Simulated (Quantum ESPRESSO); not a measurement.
# LiBr (Fm-3m): potentials for phonons

Wanted: the same phonon run on LiBr (Fm-3m) at several levels.

Main program and level: Quantum ESPRESSO 7.5; DFT LDA, scalar-relativistic, plane waves, PseudoDojo norm-conserving pseudopotentials.

**1. The starting structure**

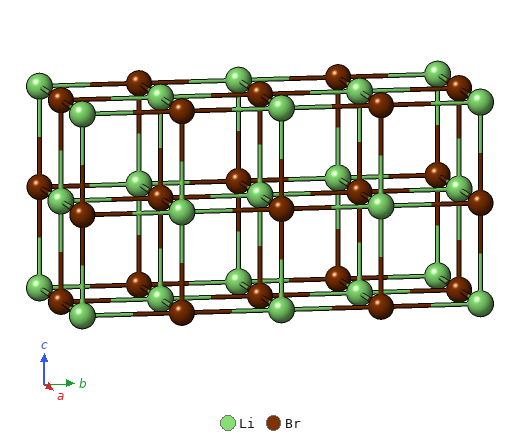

The cell as given, slightly off an axis (lithium green, bromine brown). 1×2×1 cells are drawn. This picture shows the conventional cell, with its axes. Some periodic images of atoms are drawn too.

Structure file:

```cif
data_structure
_symmetry_space_group_name_H-M 'Fm-3m'
_symmetry_Int_Tables_number 225
_cell_length_a 5.5013
_cell_length_b 5.5013
_cell_length_c 5.5013
_cell_angle_alpha 90.000
_cell_angle_beta 90.000
_cell_angle_gamma 90.000
_cell_volume 166.49
loop_
_atom_site_label
_atom_site_type_symbol
_atom_site_symmetry_multiplicity
_atom_site_Wyckoff_symbol
_atom_site_fract_x
_atom_site_fract_y
_atom_site_fract_z
_atom_site_occupancy
Li1 Li 4 a 0.00000 0.00000 0.00000 1
Br1 Br 4 b 0.50000 0.00000 0.00000 1
```

**2. A first look**

A cheap run with smearing and empty bands tells whether the crystal has a gap, which decides between fixed occupations and smearing later on.

probe.in

```
&CONTROL
  calculation = 'scf'
  prefix      = 'x'
  outdir      = './tmp'
  pseudo_dir  = './pseudo'
  tprnfor     = .true.
  tstress     = .true.
  verbosity   = 'high'
/
&SYSTEM
  ibrav       = 0
  nat         = 2
  ntyp        = 2
  ecutwfc     = 66.0
  occupations = 'smearing'
  smearing    = 'gaussian'
  degauss     = 0.01
/
&ELECTRONS
  conv_thr         = 1.0d-07
  mixing_beta      = 0.7
  electron_maxstep = 100
/
ATOMIC_SPECIES
 Li      6.9400  Li.upf
 Br     79.9040  Br.upf
CELL_PARAMETERS angstrom
     0.000000000    2.750650000    2.750650000
     2.750650000    0.000000000    2.750650000
     2.750650000    2.750650000    0.000000000
ATOMIC_POSITIONS crystal
 Li     0.000000000   0.000000000   0.000000000
 Br     0.500000000   0.500000000   0.500000000
K_POINTS automatic
 6 6 6 0 0 0
```

Command:

```
> OMP_NUM_THREADS=1 mpirun -n 4 pw.x -nk 4 -in probe.in > probe.out
```

Log:

```text
[banners, grids, parts of the stress and lines that vanish by symmetry left out]
Program PWSCF v.7.5
     Message from routine setup:
     using ibrav=0 with symmetry is DISCOURAGED, use correct ibrav instead
[...]
kinetic-energy cutoff     =      66.0000  Ry
     charge density cutoff     =     264.0000  Ry
     scf convergence threshold =      1.0E-07
[...]
Exchange-correlation= SLA  PW   NOGX NOGC
                           (   1   4   0   0   0   0   0)
[...]
48 Sym. Ops., with inversion, found
[...]
(     0          1          0      )
                  (     0          0          1      )
[...]
( -0.0000000  1.0000000  0.0000000 )
                  ( -0.0000000  0.0000000  1.0000000 )
[...]
(     1          0         -1      )
                  (     0          0         -1      )
[...]
(  0.0000000 -1.0000000 -0.0000000 )
[...]
(    -1          1          0      )
                  (     0          1         -1      )
[...]
( -1.0000000  0.0000000 -0.0000000 )
                  ( -0.0000000  1.0000000 -0.0000000 )
[...]
number of k points=    16  Gaussian smearing, width (Ry)=  0.0100
[...]
End of self-consistent calculation
[...]
the Fermi energy is     4.3649 ev
!    total energy              =     -46.02877812 Ry
[...]
convergence has been achieved in   5 iterations
[...]
atom    1 type  1   force =     0.00000000    0.00000000   -0.00000000
     atom    2 type  2   force =    -0.00000000   -0.00000000    0.00000000
[...]
Total force =     0.000000     Total SCF correction =     0.000000
[...]
total   stress  (Ry/bohr**3)                   (kbar)     P=      -29.66
[...]
XML data file, charge density, pseudopotentials, collected wavefunctions

   JOB DONE.
```

Elapsed: 1.9 s, on 4 MPI ranks of Arm Neoverse V2, shared host.

Read from the output:

| Property | Result |
| --- | --- |
| volume per atom | 20.81 Å³ |
| pressure | -2.966 GPa |
| gap on the k-mesh | 4.643 eV |

A gap of 4.6 eV opens on this mesh, so the crystal is taken as an insulator; the start stands at -3.0 GPa.

**3. Relaxing the cell and atoms**

The harmonic expansion starts where the forces on the atoms vanish, and stress shifts the frequencies, so cell and atoms are relaxed with tight thresholds.

relax.in

```
&CONTROL
  calculation   = 'vc-relax'
  prefix        = 'x'
  outdir        = './tmp'
  pseudo_dir    = './pseudo'
  tprnfor       = .true.
  tstress       = .true.
  forc_conv_thr = 2.0d-05
  etot_conv_thr = 1.0d-07
  nstep         = 40
/
&SYSTEM
  ibrav       = 0
  nat         = 2
  ntyp        = 2
  ecutwfc     = 66.0
  occupations = 'fixed'
  nbnd        = 7
/
&ELECTRONS
  conv_thr         = 1.0d-11
  mixing_beta      = 0.7
  electron_maxstep = 100
/
&IONS
/
&CELL
  press_conv_thr = 0.2
/
ATOMIC_SPECIES
 Li      6.9400  Li.upf
 Br     79.9040  Br.upf
CELL_PARAMETERS angstrom
     0.000000000    2.750650000    2.750650000
     2.750650000    0.000000000    2.750650000
     2.750650000    2.750650000    0.000000000
ATOMIC_POSITIONS crystal
 Li     0.000000000   0.000000000   0.000000000
 Br     0.500000000   0.500000000   0.500000000
K_POINTS automatic
 6 6 6 0 0 0
```

Command:

```
> OMP_NUM_THREADS=1 mpirun -n 4 pw.x -nk 4 -in relax.in > relax.out
```

Log:

```text
[banners, grids, parts of the stress and lines that vanish by symmetry left out]
[banner, memory and clock lines left out]
Program PWSCF v.7.5

[...]
kinetic-energy cutoff     =      66.0000  Ry
     charge density cutoff     =     264.0000  Ry
     scf convergence threshold =      1.0E-11
[...]
energy convergence thresh.=      1.0E-07
     force convergence thresh. =      2.0E-05
     press convergence thresh. =      2.0E-01
     Exchange-correlation= SLA  PW   NOGX NOGC
                           (   1   4   0   0   0   0   0)
[...]
48 Sym. Ops., with inversion, found
[...]
number of k points=    16
[...]
End of self-consistent calculation
[...]
highest occupied, lowest unoccupied level (ev):     1.7658    6.4099
!    total energy              =     -46.02877814 Ry
[...]
convergence has been achieved in   8 iterations
[...]
atom    1 type  1   force =    -0.00000000    0.00000000    0.00000000
     atom    2 type  2   force =     0.00000000    0.00000000    0.00000000
     Total force =     0.000000     Total SCF correction =     0.000000
[...]
total   stress  (Ry/bohr**3)                   (kbar)     P=      -29.37
[...]
number of bfgs steps    =   0
[...]
CELL_PARAMETERS (angstrom)
[...]
ATOMIC_POSITIONS (crystal)
Li               0.0000000000       -0.0000000000       -0.0000000000
Br               0.5000000000        0.5000000000        0.5000000000
[...]
New effective cutoffs (rho, wfc):  265.65   66.66
[...]
End of self-consistent calculation
[...]
highest occupied, lowest unoccupied level (ev):     1.8968    6.6067
!    total energy              =     -46.02956652 Ry
[...]
convergence has been achieved in   5 iterations
[...]
atom    1 type  1   force =     0.00000000   -0.00000000   -0.00000000
     atom    2 type  2   force =     0.00000000    0.00000000   -0.00000000
     Total force =     0.000000     Total SCF correction =     0.000000
[...]
total   stress  (Ry/bohr**3)                   (kbar)     P=      -26.01
[...]
number of bfgs steps    =   1
[...]
WARNING: bfgs curvature condition failed, Theta= 0.912
[...]
CELL_PARAMETERS (angstrom)
[...]
ATOMIC_POSITIONS (crystal)
Li              -0.0000000000        0.0000000000        0.0000000000
Br               0.5000000000        0.5000000000        0.5000000000
[...]
New effective cutoffs (rho, wfc):  269.69   67.67
[...]
End of self-consistent calculation
[...]
highest occupied, lowest unoccupied level (ev):     2.0992    6.9118
!    total energy              =     -46.03054941 Ry
[...]
convergence has been achieved in   6 iterations
[...]
atom    1 type  1   force =     0.00000000    0.00000000    0.00000000
     atom    2 type  2   force =     0.00000000   -0.00000000    0.00000000
     Total force =     0.000000     Total SCF correction =     0.000000
[...]
total   stress  (Ry/bohr**3)                   (kbar)     P=      -20.53
[...]
number of bfgs steps    =   2
[...]
CELL_PARAMETERS (angstrom)
[...]
ATOMIC_POSITIONS (crystal)
[...]
New effective cutoffs (rho, wfc):  275.93   69.24
[...]
End of self-consistent calculation
[...]
highest occupied, lowest unoccupied level (ev):     2.4166    7.3929
!    total energy              =     -46.03154024 Ry
[...]
convergence has been achieved in   7 iterations
[...]
atom    1 type  1   force =    -0.00000000    0.00000000    0.00000000
     atom    2 type  2   force =    -0.00000000    0.00000000   -0.00000000
     Total force =     0.000000     Total SCF correction =     0.000000
[...]
total   stress  (Ry/bohr**3)                   (kbar)     P=      -11.14
[...]
number of bfgs steps    =   3
[...]
CELL_PARAMETERS (angstrom)
[...]
ATOMIC_POSITIONS (crystal)
[...]
New effective cutoffs (rho, wfc):  283.25   71.08
[...]
End of self-consistent calculation
[...]
highest occupied, lowest unoccupied level (ev):     2.7962    7.9727
!    total energy              =     -46.03188814 Ry
[...]
convergence has been achieved in   7 iterations
[...]
atom    1 type  1   force =    -0.00000000    0.00000000   -0.00000000
     atom    2 type  2   force =     0.00000000   -0.00000000   -0.00000000
     Total force =     0.000000     Total SCF correction =     0.000000
[...]
total   stress  (Ry/bohr**3)                   (kbar)     P=        1.40
[...]
number of bfgs steps    =   4
[...]
CELL_PARAMETERS (angstrom)
[...]
ATOMIC_POSITIONS (crystal)
[...]
New effective cutoffs (rho, wfc):  282.44   70.87
[...]
End of self-consistent calculation
[...]
highest occupied, lowest unoccupied level (ev):     2.7537    7.9076
!    total energy              =     -46.03189299 Ry
[...]
convergence has been achieved in   5 iterations
[...]
atom    1 type  1   force =    -0.00000000    0.00000000   -0.00000000
     atom    2 type  2   force =     0.00000000   -0.00000000    0.00000000
     Total force =     0.000000     Total SCF correction =     0.000000
[...]
total   stress  (Ry/bohr**3)                   (kbar)     P=       -0.08
[...]
number of bfgs steps    =   5
[...]
CELL_PARAMETERS (angstrom)
[...]
ATOMIC_POSITIONS (crystal)
[...]
New effective cutoffs (rho, wfc):  282.48   70.88
[...]
End of self-consistent calculation
[...]
highest occupied, lowest unoccupied level (ev):     2.7559    7.9111
!    total energy              =     -46.03189300 Ry
[...]
convergence has been achieved in   4 iterations
[...]
atom    1 type  1   force =    -0.00000000    0.00000000    0.00000000
     atom    2 type  2   force =    -0.00000000    0.00000000    0.00000000
     Total force =     0.000000     Total SCF correction =     0.000000
[...]
total   stress  (Ry/bohr**3)                   (kbar)     P=       -0.00
[...]
bfgs converged in   7 scf cycles and   6 bfgs steps
[...]
End of BFGS Geometry Optimization
     Final enthalpy           =     -46.0318930048 Ry
     File ./tmp/x.bfgs deleted, as requested
[...]
CELL_PARAMETERS (angstrom)
[...]
ATOMIC_POSITIONS (crystal)
Li              -0.0000000000       -0.0000000000        0.0000000000
Br               0.5000000000        0.5000000000        0.5000000000
[...]
Final scf calculation at the relaxed structure.
[...]
kinetic-energy cutoff     =      66.0000  Ry
     charge density cutoff     =     264.0000  Ry
     scf convergence threshold =      1.0E-13
[...]
press convergence thresh. =      2.0E-01
     Exchange-correlation= SLA  PW   NOGX NOGC
                           (   1   4   0   0   0   0   0)
[...]
48 Sym. Ops., with inversion, found
[...]
number of k points=    16
[...]
End of self-consistent calculation
[...]
highest occupied, lowest unoccupied level (ev):     2.7560    7.9114
!    total energy              =     -46.03172946 Ry
[...]
convergence has been achieved in   9 iterations
[...]
atom    1 type  1   force =     0.00000000    0.00000000    0.00000000
     atom    2 type  2   force =    -0.00000000   -0.00000000    0.00000000
     Total force =     0.000000     Total SCF correction =     0.000000
[...]
total   stress  (Ry/bohr**3)                   (kbar)     P=       -1.23
[...]
XML data file, charge density, pseudopotentials, collected wavefunctions
```

Elapsed: 7.8 s, on 4 MPI ranks; 31 s of CPU time.

Relaxation path:

```csv
step,energy less that of the first step (eV),largest force (eV/Å),pressure (GPa),volume (Å³)
1,0.0000,0.0000,-2.94,41.62
2,-0.0107,0.0000,-2.60,41.00
3,-0.0241,0.0000,-2.05,40.08
4,-0.0376,0.0000,-1.11,38.73
5,-0.0423,0.0000,0.14,37.24
6,-0.0424,0.0000,-0.01,37.40
7,-0.0424,0.0000,0.00,37.39
8,-0.0402,0.0000,-0.12,37.39
```

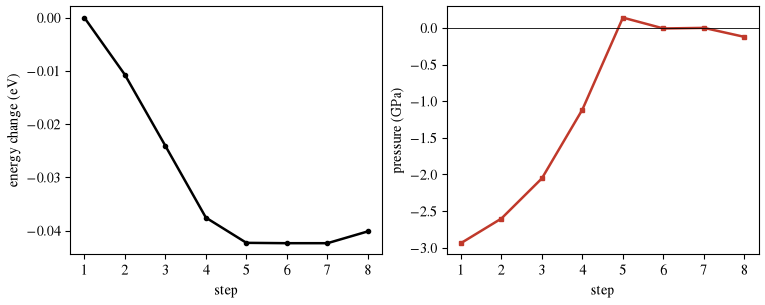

Energy and pressure along the relaxation.

```
conventional cell, symmetrised  before  after   change
                         a (Å)   5.501  5.308   -3.5 %
                         b (Å)   5.501  5.308   -3.5 %
                         c (Å)   5.501  5.308   -3.5 %
              volume (Å³/atom)   20.81  18.70  -10.2 %
```

The relaxed structure:

```
CELL_PARAMETERS angstrom
0.00000 2.65412 2.65412
2.65412 0.00000 2.65412
2.65412 2.65412 0.00000
ATOMIC_POSITIONS crystal
Li 0.00000 0.00000 0.00000
Br 0.50000 0.50000 0.50000
```

The last row of the table of steps is pw.x's closing run on a basis chosen anew for the final cell, so its energy can jump.

Read from the output:

| Quantity | Value |
| --- | --- |
| volume per atom | 18.70 Å³ |
| pressure | -0.123 GPa |
| gap on the k-mesh | 5.155 eV |

The volume changes by -10.2 % from the cell with which this run began.

**4. Relaxing the cell and atoms**

A variable-cell run keeps the plane waves of its start, so its end shows a stress on a fresh basis; a second run from that cell removes it.

relax.in: that of step 3 with these lines changed.

```diff
@@ -33,5 +33,5 @@
 CELL_PARAMETERS angstrom
-     0.000000000    2.750650000    2.750650000
-     2.750650000    0.000000000    2.750650000
-     2.750650000    2.750650000    0.000000000
+     0.000000000    2.654120767    2.654120767
+     2.654120767    0.000000000    2.654120767
+     2.654120767    2.654120767    0.000000000
 ATOMIC_POSITIONS crystal
```

Log:

```text
[banners, grids, parts of the stress and lines that vanish by symmetry left out]
[banner, memory and clock lines left out]
Program PWSCF v.7.5

[...]
kinetic-energy cutoff     =      66.0000  Ry
     charge density cutoff     =     264.0000  Ry
     scf convergence threshold =      1.0E-11
[...]
energy convergence thresh.=      1.0E-07
     force convergence thresh. =      2.0E-05
     press convergence thresh. =      2.0E-01
     Exchange-correlation= SLA  PW   NOGX NOGC
                           (   1   4   0   0   0   0   0)
[...]
48 Sym. Ops., with inversion, found
[...]
number of k points=    16
[...]
End of self-consistent calculation
[...]
highest occupied, lowest unoccupied level (ev):     2.7560    7.9114
!    total energy              =     -46.03172946 Ry
[...]
convergence has been achieved in   7 iterations
[...]
kinetic-energy cutoff     =      66.0000  Ry
     charge density cutoff     =     264.0000  Ry
     scf convergence threshold =      1.0E-13
[...]
press convergence thresh. =      2.0E-01
     Exchange-correlation= SLA  PW   NOGX NOGC
                           (   1   4   0   0   0   0   0)
[...]
48 Sym. Ops., with inversion, found
[...]
number of k points=    16
[...]
End of self-consistent calculation
[...]
highest occupied, lowest unoccupied level (ev):     2.7903    7.9641
!    total energy              =     -46.03172731 Ry
[...]
convergence has been achieved in   9 iterations
[...]
atom    1 type  1   force =     0.00000000   -0.00000000   -0.00000000
     atom    2 type  2   force =     0.00000000   -0.00000000   -0.00000000
     Total force =     0.000000     Total SCF correction =     0.000000
[...]
total   stress  (Ry/bohr**3)                   (kbar)     P=       -0.04
[...]
XML data file, charge density, pseudopotentials, collected wavefunctions
```

Wall time 5.7 s (4 MPI ranks).

The steps of the relaxation:

```csv
step,energy less that of the first step (eV),largest force (eV/Å),pressure (GPa),volume (Å³)
1,0.0000,0.0000,-0.12,37.39
2,0.0000,0.0000,-0.10,37.37
3,0.0000,0.0000,-0.07,37.33
4,0.0000,0.0000,-0.02,37.28
5,0.0000,0.0000,0.00,37.26
6,0.0000,0.0000,0.00,37.26
```

```
conventional cell, symmetrised  before  after  change
                         a (Å)   5.308  5.302  -0.1 %
                         b (Å)   5.308  5.302  -0.1 %
                         c (Å)   5.308  5.302  -0.1 %
              volume (Å³/atom)   18.70  18.63  -0.3 %
```

The relaxed structure:

```
CELL_PARAMETERS angstrom
0.00000 2.65105 2.65105
2.65105 0.00000 2.65105
2.65105 2.65105 0.00000
ATOMIC_POSITIONS crystal
Li 0.00000 0.00000 0.00000
Br 0.50000 0.50000 0.50000
```

Read from the output:

```yaml
volume_per_atom: 18.63 Å³
pressure: -0.004 GPa
gap_on_the_k_mesh: 5.174 eV
```

The volume changes by -0.3 % from the cell with which this run began.

**5. Ground state**

Perturbation theory inherits every error of the wavefunctions, so the threshold is set near the limit of the arithmetic. With a gap, occupations are fixed, which also allows the response to an electric field.

scf.in

```
&CONTROL
  calculation = 'scf'
  prefix      = 'x'
  outdir      = './tmp'
  pseudo_dir  = './pseudo'
  tprnfor     = .true.
  tstress     = .true.
/
&SYSTEM
  ibrav       = 0
  nat         = 2
  ntyp        = 2
  ecutwfc     = 66.0
  occupations = 'fixed'
  nbnd        = 7
/
&ELECTRONS
  conv_thr         = 1.0d-12
  mixing_beta      = 0.7
  electron_maxstep = 100
/
ATOMIC_SPECIES
 Li      6.9400  Li.upf
 Br     79.9040  Br.upf
CELL_PARAMETERS angstrom
     0.000000000    2.651045574    2.651045574
     2.651045574    0.000000000    2.651045574
     2.651045574    2.651045574    0.000000000
ATOMIC_POSITIONS crystal
 Li     0.000000000   0.000000000   0.000000000
 Br     0.500000000   0.500000000   0.500000000
K_POINTS automatic
 6 6 6 0 0 0
```

Command:

```
> OMP_NUM_THREADS=1 mpirun -n 4 pw.x -nk 4 -in scf.in > scf.out
```

Log:

```text
[banners, grids, parts of the stress and lines that vanish by symmetry left out]
[banner, memory and clock lines left out]
Program PWSCF v.7.5

[...]
kinetic-energy cutoff     =      66.0000  Ry
     charge density cutoff     =     264.0000  Ry
     scf convergence threshold =      1.0E-12
[...]
Exchange-correlation= SLA  PW   NOGX NOGC
                           (   1   4   0   0   0   0   0)
[...]
48 Sym. Ops., with inversion, found
[...]
number of k points=    16
[...]
End of self-consistent calculation
[...]
highest occupied, lowest unoccupied level (ev):     2.7903    7.9641
!    total energy              =     -46.03172731 Ry
[...]
convergence has been achieved in   8 iterations
[...]
atom    1 type  1   force =    -0.00000000   -0.00000000    0.00000000
     atom    2 type  2   force =    -0.00000000   -0.00000000   -0.00000000
     Total force =     0.000000     Total SCF correction =     0.000000
[...]
total   stress  (Ry/bohr**3)                   (kbar)     P=       -0.04
[...]
XML data file, charge density, pseudopotentials, collected wavefunctions
```

Wall time 1.8 s (4 MPI ranks).

The cell stands at -0.004 GPa, close enough for phonons.

(Continued in part 2 of 3.)

[Host names and launcher messages were left out of these logs when they were recorded.]

[Logs are printed without paths, hosts, clocks, repeated set-up lines and the standing remarks that a program may print on its own settings, such as how far it seeks lower states.]

[Hosts, paths, dates, database ids (printed as entryN), source tags and the programs' standing remarks are cut or masked in the printed files.]
